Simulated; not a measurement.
## YbCdNi4: geometry relaxation (part 1 of 3)

YbCdNi4 (F-43m, 6 atoms in the cell), computed with DFT PBEsol, scalar-relativistic, plane waves, PAW, spin-polarised.

The structure derives from a Materials Project entry.

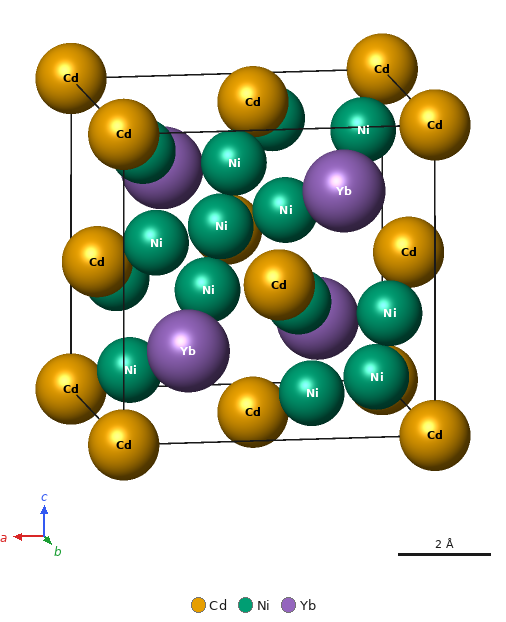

Fig. 1: The structure as given in the input (spheres-only view of the cell 4 times as large as that of the calculation, set on its symmetry axes, seen at an oblique angle). An atom can appear more than once, as a periodic image.

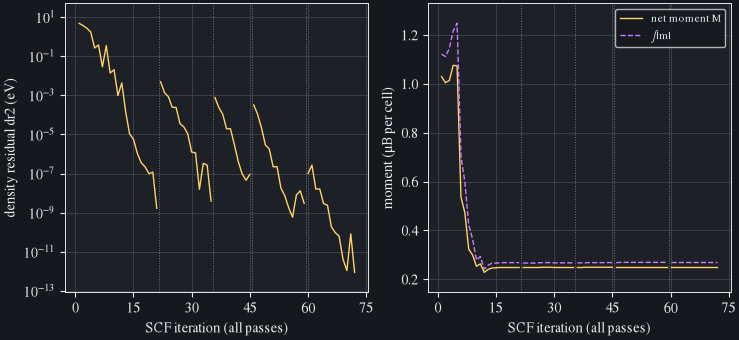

Fig. 2: Convergence of the self-consistent field: density residual dr2 and magnetic moment against the SCF iteration. The dotted lines part the SCF passes of the relaxation: geometry steps, rejected trials and re-solves on a re-selected basis. The 5 passes take 10 to 21 iterations each, 72 in all. The net moment goes from 1.0 to 0.2 μB per cell.

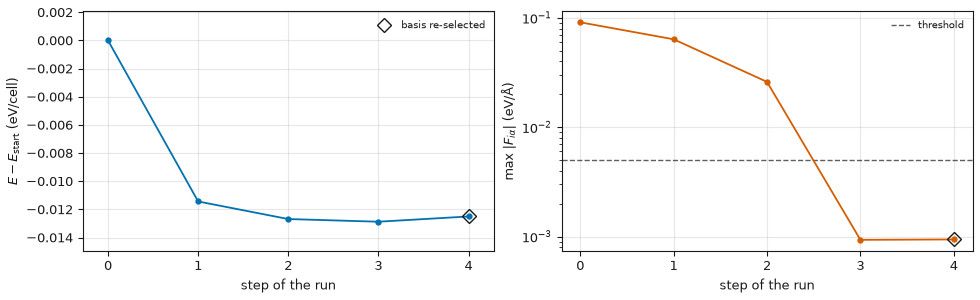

Fig. 3: Progress of the relaxation, step by step (the first geometry is step 0 here and step 1 in the log).

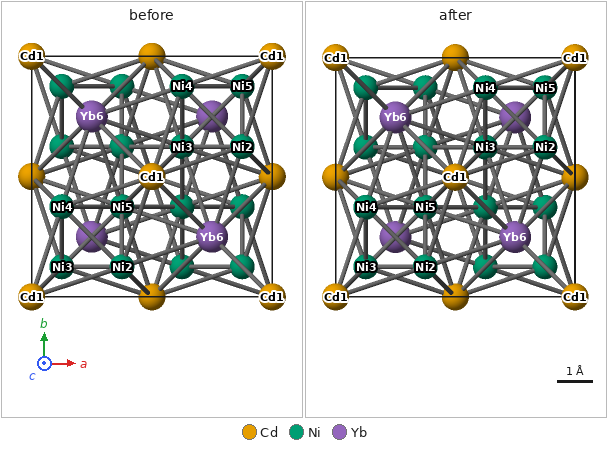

Fig. 4: Before (left) and after (right) the relaxation, at one scale (ball-and-stick view of the cell 4 times as large as that of the calculation, set on its symmetry axes, along the c axis). The largest moves relative to the cell, 0.008 Å, are those of Ni2, Ni3, Ni4 and Ni5. Yb and Cd stay in place. The volume changes by −1.6 %, with a = b = c 6.929 → 6.891 Å (−0.5 %). Distances before and after: Ni2–Ni3 2.451 → 2.424 Å, Cd1–Ni2 2.873 → 2.855 Å, Cd1–Yb6 3.000 → 2.984 Å, Ni2–Yb6 2.872 → 2.858 Å. The space group stays F-43m (No. 216). Over 3 geometry steps the energy falls by 12.9 meV per cell of the calculation. Largest force component: 0.091 eV/Å at the start, 0.00094 eV/Å at the end. Pressure: −2.30 GPa at the start and 0.00 GPa at the end. A last SCF at the same geometry on a re-selected plane-wave basis shifts the energy by +0.4 meV per cell of the calculation. (Atoms are counted from 1 in the order of the input.)

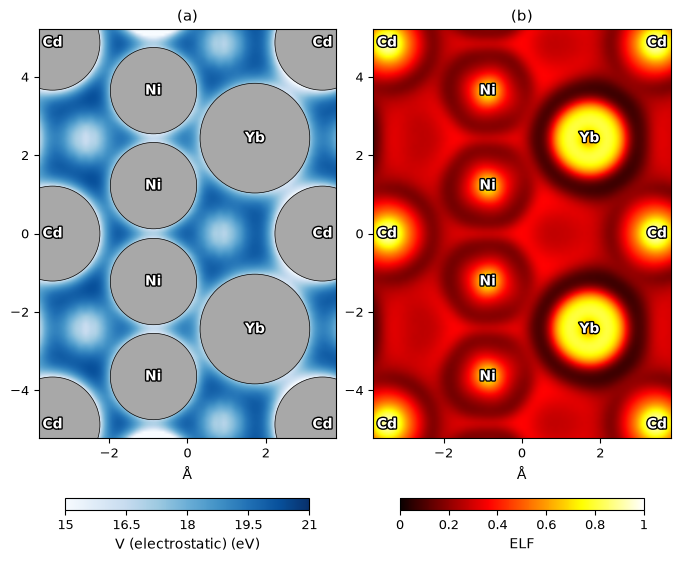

Fig. 5: (a) electrostatic potential (local pseudopotential plus Hartree) felt by an electron; (b) electron localisation function on the (101) plane of the conventional cell. Grey discs, where drawn, cover atomic cores. The section cuts through Cd, Ni and Yb sites. Ni–Ni (2.42 Å): the ELF is about 0.25 at the midpoint; no localised pair between them. Cd–Ni (2.86 Å): the ELF is about 0.20 at the midpoint; no shared electron pair. Yb–Ni (2.86 Å): the ELF is about 0.15 at the midpoint (no shared electron pair). Yb–Cd (2.98 Å): the ELF is about 0.10 at the midpoint (no shared electron pair). The strong features right at Cd, Ni and Yb lie inside the PAW spheres (semicore, d or f shells) and say nothing about bonding. Outside the cores the potential energy rises away from the atoms and is highest about 1.6 Å from the nearest atoms; outside the discs it spans about 5 eV, and its zero is arbitrary. In a PAW calculation such maps are meaningful between the atoms, not at the nuclei.

These pictures come from the run below.

The input:
```yaml
crystal:
  lattice:
    - [0.0, 3.46428416, 3.46428416]
    - [3.46428416, 0.0, 3.46428416]
    - [3.46428416, 3.46428416, 0.0]
  atoms:
    - { symbol: Cd, position: [0.0, 0.0, 0.0] }
    - { symbol: Ni, position: [0.3750523333, 0.3750523333, 0.3750523333], spin: 0.23 }
    - { symbol: Ni, position: [0.3750523333, 0.3750523333, 0.874843], spin: 0.23 }
    - { symbol: Ni, position: [0.3750523333, 0.874843, 0.3750523333], spin: 0.23 }
    - { symbol: Ni, position: [0.874843, 0.3750523333, 0.3750523333], spin: 0.23 }
    - { symbol: Yb, position: [0.75, 0.75, 0.75], spin: 0.38 }
basis:
  ecutwfc: 420
kpoints:
  mp_grid: { grid: [8, 8, 8] }
hamiltonian:
  xc: pbesol
scf:
  occupations: { method: gaussian, width: 0.05 }
output:
  forces: true
  stress: true
  eigenvalues: true
  populations: true
  hubbard: { sites: [{ species: Yb, l: f }] }
  write_density: true
  write_potential: true
  elf: true
  volumetric_format: npy
magnetization:
  spin_polarized: true
relax:
  adjacent_minimum: "off"
  f_tol: 0.005
  max_steps: 80
  cell: { stress_tol: 0.05 }
```

Run as:
```bash
dft run input.yaml --threads 8 --pin off --max-ram 14336MiB --backend cpu --events-out ev --progress --plain --runs-dir out
```

The program's output:
```
Warning: where an SCF of this run starts from atoms to list the orders of its open shells, Yb (site 5, from 0) starts with 0.44 μB on its 4f shell, in the place of the 0.38 μB that the deck gives it: an open f shell starts with all that it can hold by Hund's first rule. To start from spheres of the given moment, type scf.initial_density.shell_occupations: []
Yb: projections on atomic orbitals take those of the free atom [Kr 4d10] 4f14 5s2 5p6 5d0 6s2, of charge +0.00 (hamiltonian.pseudopotentials.projection_atoms); the dataset's partial waves leave at most 1.5e-4 of an orbital's norm unspanned inside its sphere
Engine: dft, x86_64-unknown-linux-gnu
Pseudopotentials: kind: paw
Pseudopotential: Cd, paw, valence charge 20, recommended cutoff 420 eV (normal), Cd.paw
Pseudopotential: Ni, paw, valence charge 18, recommended cutoff 420 eV (normal), Ni.paw
Pseudopotential: Yb, paw, valence charge 24, recommended cutoff 420 eV (normal), Yb.paw
Functional definition: PBEsol
  exchange = pbesol_x
  correlation = pbesol_c
Crystal: 6 atoms, lattice volume = 83.152 Å³
Basis set: ecut = 420 eV, 1639 PW (Γ), exchange–correlation on 72×72×72 points (8 copies of the dense FFT grid, shifted against one another)
Bands: 71, of which v1, the nominal top of the filled ones, is band 58 counted from 1 (57 counted from 0)
Symmetry: 24 space group operations
Space group: F-43m (ITA 216), of the structure as read, at distance tolerance 4.4e-5 Å
Magnetic group: BNS 216.74 (UNI 1576), of the structure as read, at distance tolerance 4.4e-5 Å
k-points: 29 of 512 (time reversal used)
Non-local potential: Cd, projectors of the file, l = 0: 3, l = 1: 2, l = 2: 2, l = 3: 1
Non-local potential: Ni, projectors of the file, l = 0: 3, l = 1: 2, l = 2: 3, l = 3: 1
Non-local potential: Yb, projectors of the file, l = 0: 3, l = 1: 2, l = 2: 2, l = 3: 3
PAW form: soft (Blöchl's): semilocal exchange-correlation on the pseudo side does not see the compensation charge
PAW frozen core: Cd, regenerated for the run's functional, and the local potential with it (the file was generated under x = pbe(κ = 0.804, μ = 0.2195149727645171), c = pbe(β = 0.06672455060314922))
PAW frozen core: Ni, regenerated for the run's functional, and the local potential with it (the file was generated under x = pbe(κ = 0.804, μ = 0.2195149727645171), c = pbe(β = 0.06672455060314922))
PAW frozen core: Yb, regenerated for the run's functional, and the local potential with it (the file was generated under x = pbe(κ = 0.804, μ = 0.2195149727645171), c = pbe(β = 0.06672455060314922))
PAW one-centre angular grid: Cd, 590 points (default); XC on 64 Gauss nodes
PAW one-centre angular grid: Ni, 590 points (default); XC on 64 Gauss nodes
PAW one-centre angular grid: Yb, 590 points (default); XC on 64 Gauss nodes
Initial density: superposition of atomic densities (chi_scale 0.1, normalization cell)
Starting moments: Σ|m| = 1.3 μB on 5 of 6 sites
Initial wavefunctions: pseudopotential atomic-orbital guess
Functional: x = pbesol(κ = 0.804, μ = 0.12345679012345678), c = pbesol(β = 0.046)
SCF iter   1: F=—  HF=-45078.732227 eV  |F-HF|=—  |Δ(HF+E_count)|=         —  Δρ=4.14e-2 (↑4.14e-2 ↓3.67e-2)  dr2=4.84e0  dr2_m=1.41e-1  M=1.030 μB ∫|m|=1.122 μB  β_m=0.30  ethr=3.10e-3  ⟨swp⟩=4.8  Hψ=16436  notcnv=0  defer=53
Mixer restart at iter 1: flushing history
preconditioner: auto → Kerker (q_TF=auto, 2.884 Å⁻¹)  [metal: Δε(μ)=0.001 eV  Ē_g=9.030 eV  σ=0.050 eV  W_gap=0.01  n_scr=26 (ndim 8)  ℏωp=35.0 eV  f_vac=0.000  D(μ)=9.67/eV (n_scr^D=136)]
spin=Collinear: Kerker preconditioning applied to the charge; magnetization (m = ρ↑ − ρ↓) channel mixes plain (no charge-response kernel on spin).
SCF iter   2: F=—  HF=-45078.658175 eV  |F-HF|=—  |Δ(HF+E_count)|=   7.41e-2  Δρ=2.89e-2 (↑2.89e-2 ↓2.42e-2)  dr2=3.75e0  dr2_m=6.79e-2  M=1.005 μB ∫|m|=1.112 μB  β_m=0.38  ethr=3.10e-3  ⟨swp⟩=3.0  Hψ=5826  notcnv=0  defer=301
SCF iter   3: F=—  HF=-45080.542160 eV  |F-HF|=—  |Δ(HF+E_count)|=    1.88e0  Δρ=2.11e-2 (↑2.11e-2 ↓1.82e-2)  dr2=2.73e0  dr2_m=1.57e-2  M=1.014 μB ∫|m|=1.145 μB  β_m=0.47  ethr=3.10e-3  ⟨swp⟩=2.1  Hψ=5783  notcnv=0  defer=309
SCF iter   4: F=—  HF=-45082.109063 eV  |F-HF|=—  |Δ(HF+E_count)|=    1.57e0  Δρ=1.66e-2 (↑1.66e-2 ↓1.65e-2)  dr2=1.73e0  dr2_m=3.04e-3  M=1.076 μB ∫|m|=1.217 μB  β_m=0.65  ethr=2.35e-3  ⟨swp⟩=2.9  Hψ=7210  notcnv=0  defer=298
SCF iter   5: F=—  HF=-45082.048039 eV  |F-HF|=—  |Δ(HF+E_count)|=   6.10e-2  Δρ=7.10e-3 (↑6.25e-3 ↓7.10e-3)  dr2=2.66e-1  dr2_m=9.15e-4  M=1.074 μB ∫|m|=1.248 μB  β_m=0.57  ethr=1.49e-3  ⟨swp⟩=3.2  Hψ=7440  notcnv=0  defer=304
SCF iter   6: F=—  HF=-45081.846572 eV  |F-HF|=—  |Δ(HF+E_count)|=         —  Δρ=2.79e-2 (↑2.79e-2 ↓1.03e-2)  dr2=3.80e-1  dr2_m=1.81e-1  M=0.537 μB ∫|m|=0.704 μB  β_m=0.57  ethr=2.29e-4  ⟨swp⟩=3.2  Hψ=8166  notcnv=0  defer=296
Mixer restart at iter 6: flushing history
SCF iter   7: F=—  HF=-45082.042278 eV  |F-HF|=—  |Δ(HF+E_count)|=   1.96e-1  Δρ=1.27e-2 (↑6.74e-3 ↓1.27e-2)  dr2=2.90e-2  dr2_m=6.45e-2  M=0.472 μB ∫|m|=0.599 μB  β_m=0.60  ethr=2.29e-4  ⟨swp⟩=3.4  Hψ=9012  notcnv=0  defer=292
SCF iter   8: F=—  HF=-45082.023878 eV  |F-HF|=—  |Δ(HF+E_count)|=   1.84e-2  Δρ=1.79e-2 (↑1.79e-2 ↓1.01e-2)  dr2=3.49e-1  dr2_m=5.41e-2  M=0.323 μB ∫|m|=0.423 μB  β_m=0.32  ethr=2.50e-5  ⟨swp⟩=3.1  Hψ=10376  notcnv=0  defer=292
SCF iter   9: F=—  HF=-45082.017927 eV  |F-HF|=—  |Δ(HF+E_count)|=   5.95e-3  Δρ=3.92e-3 (↑3.92e-3 ↓3.77e-3)  dr2=1.38e-2  dr2_m=9.67e-3  M=0.299 μB ∫|m|=0.364 μB  β_m=0.60  ethr=2.50e-5  ⟨swp⟩=3.0  Hψ=9583  notcnv=0  defer=296
SCF iter  10: F=—  HF=-45082.016380 eV  |F-HF|=—  |Δ(HF+E_count)|=   1.55e-3  Δρ=3.26e-3 (↑3.26e-3 ↓3.23e-3)  dr2=2.06e-2  dr2_m=9.44e-4  M=0.253 μB ∫|m|=0.278 μB  β_m=0.53  ethr=1.19e-5  ⟨swp⟩=2.4  Hψ=7260  notcnv=0  defer=299
SCF iter  11: F=—  HF=-45082.016501 eV  |F-HF|=—  |Δ(HF+E_count)|=   1.21e-4  Δρ=1.91e-3 (↑1.38e-3 ↓1.91e-3)  dr2=9.85e-4  dr2_m=1.93e-3  M=0.263 μB ∫|m|=0.293 μB  β_m=0.76  ethr=1.19e-5  ⟨swp⟩=2.8  Hψ=7699  notcnv=0  defer=300
SCF iter  12: F=—  HF=-45082.016178 eV  |F-HF|=—  |Δ(HF+E_count)|=   3.22e-4  Δρ=2.00e-3 (↑2.00e-3 ↓6.14e-4)  dr2=4.32e-3  dr2_m=4.59e-4  M=0.228 μB ∫|m|=0.241 μB  β_m=0.76  ethr=8.49e-7  ⟨swp⟩=2.2  Hψ=8223  notcnv=0  defer=300
SCF iter  13: F=—  HF=-45082.016304 eV  |F-HF|=—  |Δ(HF+E_count)|=   1.26e-4  Δρ=5.35e-4 (↑1.25e-4 ↓5.35e-4)  dr2=1.43e-4  dr2_m=4.79e-5  M=0.240 μB ∫|m|=0.257 μB  β_m=0.85  ethr=8.49e-7  ⟨swp⟩=2.0  Hψ=6926  notcnv=0  defer=300
SCF iter  14: F=—  HF=-45082.016353 eV  |F-HF|=—  |Δ(HF+E_count)|=   4.90e-5  Δρ=9.23e-5 (↑9.23e-5 ↓4.70e-5)  dr2=1.08e-5  dr2_m=9.25e-7  M=0.246 μB ∫|m|=0.266 μB  β_m=0.93  ethr=1.23e-7  ⟨swp⟩=2.0  Hψ=7088  notcnv=0  defer=300
SCF iter  15: F=—  HF=-45082.016354 eV  |F-HF|=—  |Δ(HF+E_count)|=   1.18e-6  Δρ=8.99e-5 (↑2.88e-5 ↓8.99e-5)  dr2=5.79e-6  dr2_m=1.93e-6  M=0.247 μB ∫|m|=0.266 μB  β_m=0.96  ethr=9.33e-9  ⟨swp⟩=2.0  Hψ=7148  notcnv=0  defer=300
SCF iter  16: F=—  HF=-45082.016358 eV  |F-HF|=—  |Δ(HF+E_count)|=   3.63e-6  Δρ=5.03e-5 (↑2.79e-5 ↓5.03e-5)  dr2=1.10e-6  dr2_m=1.00e-6  M=0.248 μB ∫|m|=0.267 μB  β_m=0.84  ethr=4.99e-9  ⟨swp⟩=2.0  Hψ=6345  notcnv=0  defer=300
SCF iter  17: F=—  HF=-45082.016358 eV  |F-HF|=—  |Δ(HF+E_count)|=   3.27e-7  Δρ=1.58e-5 (↑1.58e-5 ↓5.34e-6)  dr2=3.62e-7  dr2_m=2.80e-8  M=0.248 μB ∫|m|=0.268 μB  β_m=0.75  ethr=9.50e-10  ⟨swp⟩=3.0  Hψ=7837  notcnv=0  defer=300
SCF iter  18: F=—  HF=-45082.016358 eV  |F-HF|=—  |Δ(HF+E_count)|=   1.41e-7  Δρ=1.07e-5 (↑1.07e-5 ↓1.05e-5)  dr2=2.23e-7  dr2_m=2.18e-10  M=0.248 μB ∫|m|=0.268 μB  β_m=0.73  ethr=3.12e-10  ⟨swp⟩=2.1  Hψ=6896  notcnv=0  defer=300
SCF iter  19: F=—  HF=-45082.016358 eV  |F-HF|=—  |Δ(HF+E_count)|=   4.67e-9  Δρ=6.46e-6 (↑6.10e-6 ↓6.46e-6)  dr2=9.92e-8  dr2_m=7.32e-10  M=0.248 μB ∫|m|=0.268 μB  β_m=0.63  ethr=1.92e-10  ⟨swp⟩=2.0  Hψ=5494  notcnv=0  defer=300
SCF iter  20: F=—  HF=-45082.016358 eV  |F-HF|=—  |Δ(HF+E_count)|=   5.24e-9  Δρ=8.69e-6 (↑2.91e-6 ↓8.69e-6)  dr2=1.20e-7  dr2_m=6.53e-9  M=0.248 μB ∫|m|=0.268 μB  β_m=0.61  ethr=8.55e-11  ⟨swp⟩=2.0  Hψ=6841  notcnv=0  defer=300
SCF iter  21: F=-45082.016358 eV  HF=-45082.016358 eV  |F-HF|=2.26e-9  |Δ(HF+E_count)|=   3.89e-9  Δρ=1.06e-6 (↑4.01e-7 ↓1.06e-6)  dr2=1.69e-9  dr2_m=1.16e-10  M=0.248 μB ∫|m|=0.268 μB  ethr=8.55e-11  ⟨swp⟩=14.7  Hψ=30949  notcnv=0
SCF 1 converged in 21 iterations: F = -45082.016358 eV  dr2 = 1.69e-9
  greatest PAW one-centre occupation: 1.001 electrons in one spin orbital (limit 2), on the Ni atom at site 3 (counted from 0), in its partial waves of l = 1
relax step   1: F+E_penalty+E_count = -45082.01635806 eV  Δ(F+E_penalty+E_count) = +0.000e0 eV  max|allowed force component| = 9.117e-2 eV/Å  Δτ_max = 0.0000 Å  P = -2.300 GPa  Ω = 83.152 Å³  (21 SCF iters, dr2 threshold 1.00e-7 eV, accepted)
Crystal: 6 atoms, lattice volume = 81.993 Å³
Initial density: handed on by an earlier stage of this run
Starting moments: Σ|m| = 1.3 μB on 5 of 6 sites; this step starts from the density that it was given
Initial wavefunctions: those handed on with the density
iter 1 solved again at ethr=4.84e-6 eV; its pass at ethr=3.10e-3 eV (dr2=5.62e-3 eV) is discarded
```

Time and hardware: the PBEsol cell relaxation behind this (6 atoms in its input) took 77 s of wall time on 8 threads of Intel Xeon Platinum 8259CL (Skylake/Cascade Lake), with a peak memory of 0.87 GiB. The host was shared with other jobs. The program was a development build.
